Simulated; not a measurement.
**Run report: FeF3, single-point calculation**

The run: single-point calculation of FeF3 (4 atoms in the cell). Method and program: DFT PBE+D3(BJ), scalar-relativistic, plane waves, PAW, spin-polarised.

The structure derives from an entry of the Crystallography Open Database. It belongs to a series of runs on one base structure; here: 2 of 2 K taken out, relaxed. Figures and captions count atoms from 1; the log counts them from 0 in places.

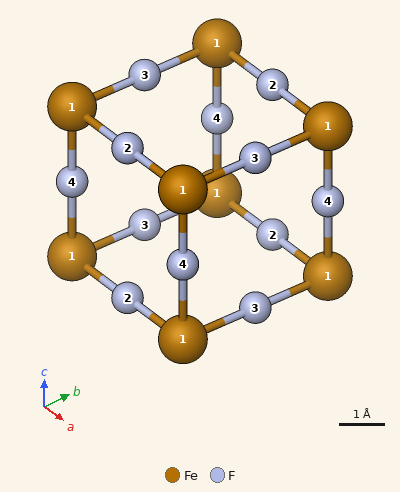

*The structure (ball-and-stick view of the cell of the calculation, seen at an oblique angle; atoms are numbered from 1 in the order of the input).*

Near neighbours in the crystal (not all of them lie inside the picture): Fe has 6 F at 2.07 Å; F has 2 Fe at 2.07 Å.

**Input**
```yaml
crystal:
  lattice:
    - [4.1314473424, 0.0, 0.0]
    - [0.0, 4.1314473424, 0.0]
    - [0.0, 0.0, 4.1314473424]
  atoms:
    - { symbol: Fe, position: [0.0, 0.0, 0.0], spin: 3.75 }
    - { symbol: F, position: [0.5, 0.0, 0.0] }
    - { symbol: F, position: [0.0, 0.5, 0.0] }
    - { symbol: F, position: [0.0, 0.0, 0.5] }
basis:
  ecutwfc: 420
kpoints:
  mp_grid: { grid: [4, 4, 4] }
hamiltonian:
  xc: pbe
  dispersion: d3bj
scf:
  occupations: { method: gaussian, width: 0.1 }
  lower_state_search: "off"
output:
  forces: true
  stress: true
  eigenvalues: true
  populations: true
magnetization:
  spin_polarized: true
```

Run on 2 threads of Intel Xeon (Granite Rapids), 64 GiB of memory available, shared host.

Launch command:
```bash
dft run input.yaml --threads 2 --pin off --max-ram 5120MiB --backend cpu --events-out ev --progress --plain --runs-dir out
```

**Output**
```
Engine: dft, x86_64-unknown-linux-gnu
Pseudopotentials: kind: paw
Pseudopotential: Fe, paw, valence charge 16, recommended cutoff 420 eV (normal), Fe.paw
Pseudopotential: F, paw, valence charge 7, recommended cutoff 420 eV (normal), F.paw
Functional definition: PBE
  parameter kappa = 0.804
  parameter beta = 0.06672455060314922
  exchange = pbe_x(kappa = kappa, mu = beta*pi^2/3)
  correlation = pbe_c(beta = beta)
Crystal: 4 atoms, lattice volume = 70.519 Å³
Basis set: ecut = 420 eV, 1357 PW (Γ), exchange–correlation on 60×60×60 points (8 copies of the dense FFT grid, shifted against one another)
Bands: 25, of which v1, the nominal top of the filled ones, is band 19 counted from 1 (18 counted from 0)
Symmetry: 48 space group operations
Space group: Pm-3m (ITA 221), of the structure as read, at distance tolerance 4.1e-5 Å
Magnetic group: BNS 221.92 (UNI 1594), of the structure as read, at distance tolerance 4.1e-5 Å
k-points: 10 of 64
Non-local potential: Fe, projectors of the file, l = 0: 3, l = 1: 2, l = 2: 3, l = 3: 1
Non-local potential: F, projectors of the file, l = 0: 2, l = 1: 2, l = 2: 1
PAW form: soft (Blöchl's): semilocal exchange-correlation on the pseudo side does not see the compensation charge
PAW one-centre angular grid: Fe, 590 points (default); XC on 64 Gauss nodes
PAW one-centre angular grid: F, 110 points (default); XC on 64 Gauss nodes
Initial density: superposition of atomic densities (chi_scale 0.1, normalization cell, long waves kept (reshape's long-wave potential 0.09 eV rms))
Starting moments: Σ|m| = 3.75 μB on 1 of 4 sites
Initial wavefunctions: pseudopotential atomic-orbital guess
Functional: x = pbe(κ = 0.804, μ = 0.2195149727645171), c = pbe(β = 0.06672455060314922)
SCF iter   1: F=—  HF=-6925.930832 eV  |F-HF|=—  |Δ(HF+E_count)|=         —  Δρ=4.41e-1 (↑1.58e-1 ↓4.41e-1)  dr2=2.35e2  dr2_m=1.59e1  M=0.909 μB ∫|m|=0.912 μB  β_m=0.30  ethr=3.10e-3  ⟨swp⟩=6.0  Hψ=2215  notcnv=0
preconditioner: auto → none  [metal: Δε(μ)=0.036 eV  Ē_g=14.273 eV  σ=0.100 eV  W_gap=0.20  n_scr=18 (ndim 8)  ℏωp=23.8 eV  f_vac=0.313  D(μ)=15.81/eV (n_scr^D=304)  sad-step TF]
SCF iter   2: F=—  HF=-6912.686021 eV  |F-HF|=—  |Δ(HF+E_count)|=    1.32e1  Δρ=1.63e-1 (↑9.18e-2 ↓1.63e-1)  dr2=2.56e1  dr2_m=1.89e0  M=5.000 μB ∫|m|=5.004 μB  β_m=0.30  ethr=3.10e-3  ⟨swp⟩=4.0  Hψ=1671  notcnv=0  defer=6
Mixer restart at iter 2: flushing history
preconditioner: auto → Resta (q_TF=auto, 2.450 Å⁻¹)  ε∞=3.3  [insulator: Δε(μ)=0.921 eV  Ē_g=15.789 eV  σ=0.100 eV  W_gap=1.00  n_scr=18 (ndim 8)  ℏωp=23.8 eV  f_vac=0.277  D(μ)=0.00/eV (n_scr^D=0)  ε∞_Penn≈3.3]
spin=Collinear: Resta preconditioning applied to the charge; magnetization (m = ρ↑ − ρ↓) channel mixes plain (no charge-response kernel on spin).
spin-set hold released at iteration 2 (the charge has settled, or the pull on large starting moments outlasts its swing): the magnetisation degrees of freedom join the quasi-Newton model from the next iteration; the mixer history was flushed
SCF iter   3: F=—  HF=-6905.235050 eV  |F-HF|=—  |Δ(HF+E_count)|=    7.45e0  Δρ=7.34e-2 (↑3.24e-2 ↓7.34e-2)  dr2=1.86e0  dr2_m=1.32e0  M=4.994 μB ∫|m|=4.997 μB  β_m=0.37  ethr=3.10e-3  ⟨swp⟩=3.6  Hψ=1305  notcnv=0  defer=38
SCF iter   4: F=—  HF=-6905.496257 eV  |F-HF|=—  |Δ(HF+E_count)|=   2.61e-1  Δρ=3.00e-2 (↑1.91e-2 ↓3.00e-2)  dr2=1.09e0  dr2_m=1.18e-1  M=4.696 μB ∫|m|=4.698 μB  β_m=0.44  ethr=3.10e-3  ⟨swp⟩=2.9  Hψ=1151  notcnv=0  defer=35
SCF iter   5: F=—  HF=-6905.592852 eV  |F-HF|=—  |Δ(HF+E_count)|=   9.66e-2  Δρ=4.36e-2 (↑1.60e-2 ↓4.36e-2)  dr2=8.49e-1  dr2_m=4.61e-1  M=5.000 μB ∫|m|=5.007 μB  β_m=0.43  ethr=2.95e-3  ⟨swp⟩=2.6  Hψ=843  notcnv=0  defer=35
SCF iter   6: F=—  HF=-6905.670078 eV  |F-HF|=—  |Δ(HF+E_count)|=   7.72e-2  Δρ=3.63e-2 (↑9.84e-3 ↓3.63e-2)  dr2=6.58e-1  dr2_m=2.86e-1  M=5.000 μB ∫|m|=5.009 μB  β_m=0.54  ethr=2.30e-3  ⟨swp⟩=1.6  Hψ=687  notcnv=0  defer=35
SCF iter   7: F=—  HF=-6905.662568 eV  |F-HF|=—  |Δ(HF+E_count)|=   7.51e-3  Δρ=2.36e-2 (↑6.91e-3 ↓2.36e-2)  dr2=3.17e-1  dr2_m=1.22e-1  M=5.000 μB ∫|m|=5.010 μB  β_m=0.49  ethr=1.78e-3  ⟨swp⟩=2.0  Hψ=554  notcnv=0  defer=35
SCF iter   8: F=—  HF=-6905.639170 eV  |F-HF|=—  |Δ(HF+E_count)|=   2.34e-2  Δρ=1.40e-2 (↑4.55e-3 ↓1.40e-2)  dr2=1.12e-1  dr2_m=4.52e-2  M=5.000 μB ∫|m|=5.010 μB  β_m=0.74  ethr=8.58e-4  ⟨swp⟩=2.0  Hψ=588  notcnv=0  defer=36
SCF iter   9: F=—  HF=-6905.630381 eV  |F-HF|=—  |Δ(HF+E_count)|=   8.79e-3  Δρ=8.30e-3 (↑2.69e-3 ↓8.30e-3)  dr2=4.02e-2  dr2_m=1.60e-2  M=5.000 μB ∫|m|=5.010 μB  β_m=0.80  ethr=3.04e-4  ⟨swp⟩=2.0  Hψ=563  notcnv=0  defer=36
SCF iter  10: F=—  HF=-6905.625719 eV  |F-HF|=—  |Δ(HF+E_count)|=   4.66e-3  Δρ=2.02e-3 (↑5.93e-4 ↓2.02e-3)  dr2=2.55e-3  dr2_m=8.81e-4  M=5.000 μB ∫|m|=5.010 μB  β_m=0.90  ethr=1.09e-4  ⟨swp⟩=2.0  Hψ=593  notcnv=0  defer=36
SCF iter  11: F=—  HF=-6905.625473 eV  |F-HF|=—  |Δ(HF+E_count)|=   2.46e-4  Δρ=1.33e-4 (↑5.70e-5 ↓1.33e-4)  dr2=1.27e-5  dr2_m=4.11e-6  M=5.000 μB ∫|m|=5.009 μB  β_m=0.95  ethr=6.90e-6  ⟨swp⟩=1.9  Hψ=567  notcnv=0  defer=36
SCF iter  12: F=—  HF=-6905.624319 eV  |F-HF|=—  |Δ(HF+E_count)|=   1.15e-3  Δρ=5.25e-5 (↑2.63e-5 ↓5.25e-5)  dr2=1.44e-6  dr2_m=7.58e-7  M=5.000 μB ∫|m|=5.009 μB  β_m=0.98  ethr=3.43e-8  ⟨swp⟩=2.0  Hψ=824  notcnv=0  defer=36
SCF iter  13: F=—  HF=-6905.624318 eV  |F-HF|=—  |Δ(HF+E_count)|=   5.15e-7  Δρ=1.92e-5 (↑7.94e-6 ↓1.92e-5)  dr2=3.89e-7  dr2_m=2.65e-8  M=5.000 μB ∫|m|=5.009 μB  β_m=0.88  ethr=3.90e-9  ⟨swp⟩=2.4  Hψ=611  notcnv=0  defer=36
SCF iter  14: F=—  HF=-6905.624318 eV  |F-HF|=—  |Δ(HF+E_count)|=   8.17e-8  Δρ=1.26e-5 (↑2.19e-6 ↓1.26e-5)  dr2=1.42e-7  dr2_m=1.93e-8  M=5.000 μB ∫|m|=5.009 μB  β_m=0.70  ethr=1.05e-9  ⟨swp⟩=2.1  Hψ=745  notcnv=0  defer=36
SCF iter  15: F=-6905.624318 eV  HF=-6905.624318 eV  |F-HF|=3.01e-8  |Δ(HF+E_count)|=   2.18e-8  Δρ=5.93e-6 (↑9.88e-7 ↓5.93e-6)  dr2=3.04e-8  dr2_m=4.64e-9  M=5.000 μB ∫|m|=5.009 μB  ethr=2.70e-10  ⟨swp⟩=6.3  Hψ=1819  notcnv=0
SCF 1 converged in 15 iterations: F = -6905.624318 eV  dr2 = 3.04e-8
  greatest PAW one-centre occupation: 1.002 electrons in one spin orbital (limit 2), on the Fe atom at site 0 (counted from 0), in its partial waves of l = 1
```

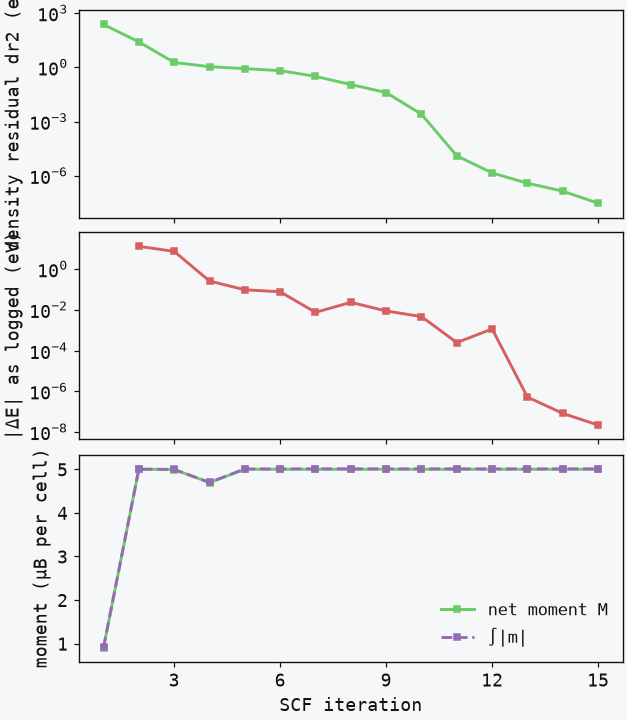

*Convergence of the self-consistent field: density residual dr2, size of the energy change and magnetic moment against the SCF iteration.*

The residual falls at every step. The net moment goes from 0.9 to 5.0 μB per cell.

```
SCF converged after 15 iterations
Magnetization: 5.0000 μB (21.0000 up, 16.0000 down)
Absolute magnetization: 5.0095 μB (∫|ρ↑−ρ↓|, with the PAW one-centre terms)
Spin contamination: 0.0032 ħ² per cell (⟨S²⟩ above its minimum at these occupations)
Per-site moments (μB) at R_I (Å): [(4.0289092195845235, 0.8521110143699999), (0.21637861047865675, 0.8521110143699999), (0.21637861047865517, 0.8521110143699999), (0.21637861047865561, 0.8521110143699999)]
Free energy (F): -6905.624318 eV
Harris-Foulkes:  -6905.624318 eV  (|F-HF|=3.01e-8)
Internal energy: -6905.624315 eV  (E = F + TS)
E sigma→0 (E₀):  -6905.624316 eV
Entropy (-TS):   -0.000003 eV (-0.001 meV/atom)
Fermi energy:    0.231539 eV
--- Per-component energies (eV) ---
  E_band       = -696.371582
  E_kinetic    = 940.495583
  E_local      = -6003.789780  (includes V_loc(G=0)·N_el)
  E_nonlocal   = 446.943059
  E_hartree    = 2430.715307
  E_xc         = -349.052946
  E_vxc        = -447.404703  (∫ρ·V_xc dr)
  E_paw        = -1967.208368  (= ΣΔE_a)
  E_vpaw       = -494.059957  (= ΣTr[D̂ρ^β])
  E_aug_tail   = 0.006701  (compensation charges beyond the density's cutoff)
  E_ewald      = -2403.443035
  E_disp       = -0.290837  (pairwise vdW)
  E_smearing   = -0.000003  (= −TS)
  E_closure    = 0.000000  (closes the sum)
  Σ components = -6905.624318   (vs F -6905.624318, Δ=0.00e0)
--- Forces (eV/Å), atoms counted from 1 ---
  atom   1  Fe    -0.00000000    -0.00000000     0.00000000
  atom   2  F     -0.00000000    -0.00000000    -0.00000000
  atom   3  F      0.00000000    -0.00000000     0.00000000
  atom   4  F      0.00000000     0.00000000    -0.00000000
  max |Σ_I F_I| component: 2.62e-29 eV/Å
--- Stress (GPa, compression-positive) ---
      -11.353850      -0.000000      -0.000000
        0.000000     -11.353850       0.000000
        0.000000       0.000000     -11.353850
  P = ⅓ Tr σ = -11.3539 GPa (-113.539 kbar)
--- Band table (eV; the first three rows and the last of 20) ---
  k-point 0 ↑: bands = ["-91.0049", "-56.9467", "-56.9467", "-56.9467", "-21.5669", "-21.0929", "-21.0929", "-4.1013", "-4.1013", "-4.1013", "-3.9756", "-3.9756", "-3.9756", "-3.5301", "-3.5301", "-1.9405", "-1.9405", "-1.9405", "-1.8981", "-1.8981", "-1.8981", "4.7675", "10.1307", "14.0071", "14.0071"]
  k-point 1 ↑: bands = ["-91.0049", "-56.9471", "-56.9467", "-56.9467", "-21.4958", "-21.1174", "-21.0912", "-5.3527", "-4.2367", "-4.2367", "-3.9744", "-3.9458", "-3.9458", "-3.5297", "-2.6532", "-1.9431", "-1.9188", "-1.9188", "-1.8120", "-1.7623", "-1.7623", "5.6755", "10.0242", "12.6143", "14.0840"]
  k-point 2 ↑: bands = ["-91.0049", "-56.9474", "-56.9467", "-56.9467", "-21.4093", "-21.1566", "-21.0895", "-5.9970", "-4.3432", "-4.3432", "-3.9732", "-3.9335", "-3.9335", "-3.5292", "-2.5458", "-1.9873", "-1.9132", "-1.9132", "-1.6212", "-1.6212", "-1.5219", "7.1868", "8.8022", "13.1192", "14.2254"]
  k-point 9 ↓: bands = ["-85.9278", "-51.9876", "-51.9876", "-51.9876", "-20.7486", "-20.7486", "-20.7486", "-5.2820", "-4.1241", "-4.1241", "-3.0990", "-3.0990", "-3.0990", "-1.0743", "-1.0743", "-1.0743", "1.3805", "1.3805", "1.3805", "3.0846", "3.0846", "10.9790", "11.5772", "11.5772", "11.5772"]
--- Löwdin populations: 4 sites ---
  site symbol       q [e]    m [muB]
     0     Fe     14.1779     4.1582
     1      F      7.5620     0.2681
     2      F      7.5620     0.2681
     3      F      7.5620     0.2681
  spilling = 0.003682 (of n_electrons = 37.000000)
```

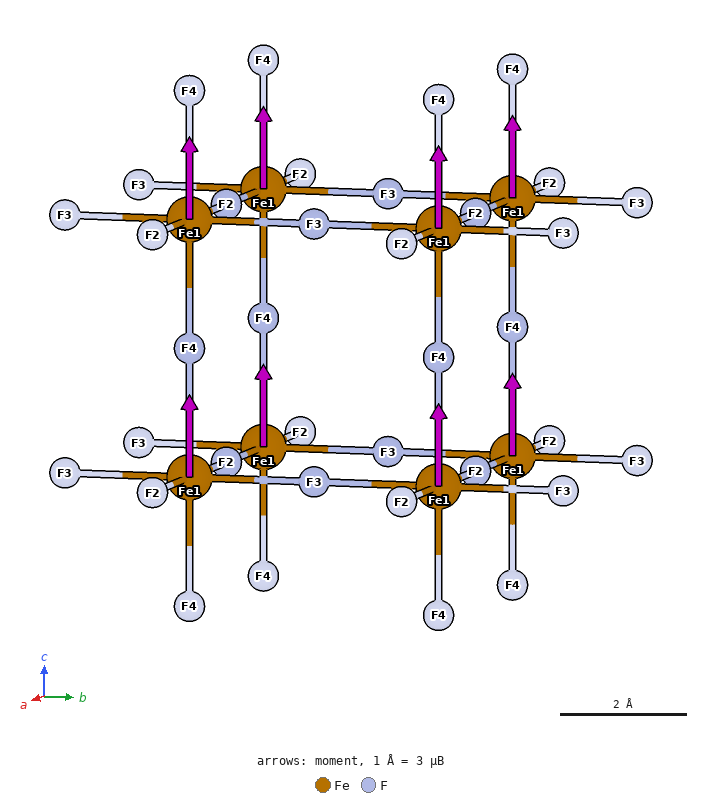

*Magnetic moments of the sites as pink arrows (ball-and-stick view of the cell of the calculation, seen slightly off an axis; neighbours outside the cell are drawn fainter; atoms are numbered from 1 in the order of the input); small moments hardly show. The run is collinear, so the axis drawn is arbitrary.*

Site moments: Fe1 (4.03 μB); all 3 F atoms (0.22 μB). They are counted near the atoms and needn't add up to the moment of the cell.

**Summary**

| quantity | value |
| --- | --- |
| outcome | converged |
| space group (tolerance 0.01 Å) | Pm-3m (221) |
| electrons treated | 37 |
| free energy | −6905.6243 eV |
| Fermi energy | 0.232 eV |
| gap on the k-point mesh | 0.56 eV |
| net moment of the cell | 5.00 μB |
| integrated absolute moment | 5.01 μB |
| pressure | −11.35 GPa |
| largest force (length of the vector) | under 0.001 eV/Å |
| wall time | 1.2 s (CPU time 2 s) |
| peak memory | 0.34 GiB |

Semilocal DFT without U tends to delocalise the d electrons of such compounds and to underestimate the gap. The cell is under a tension of 11.4 GPa at this level, so it is not at its equilibrium volume.
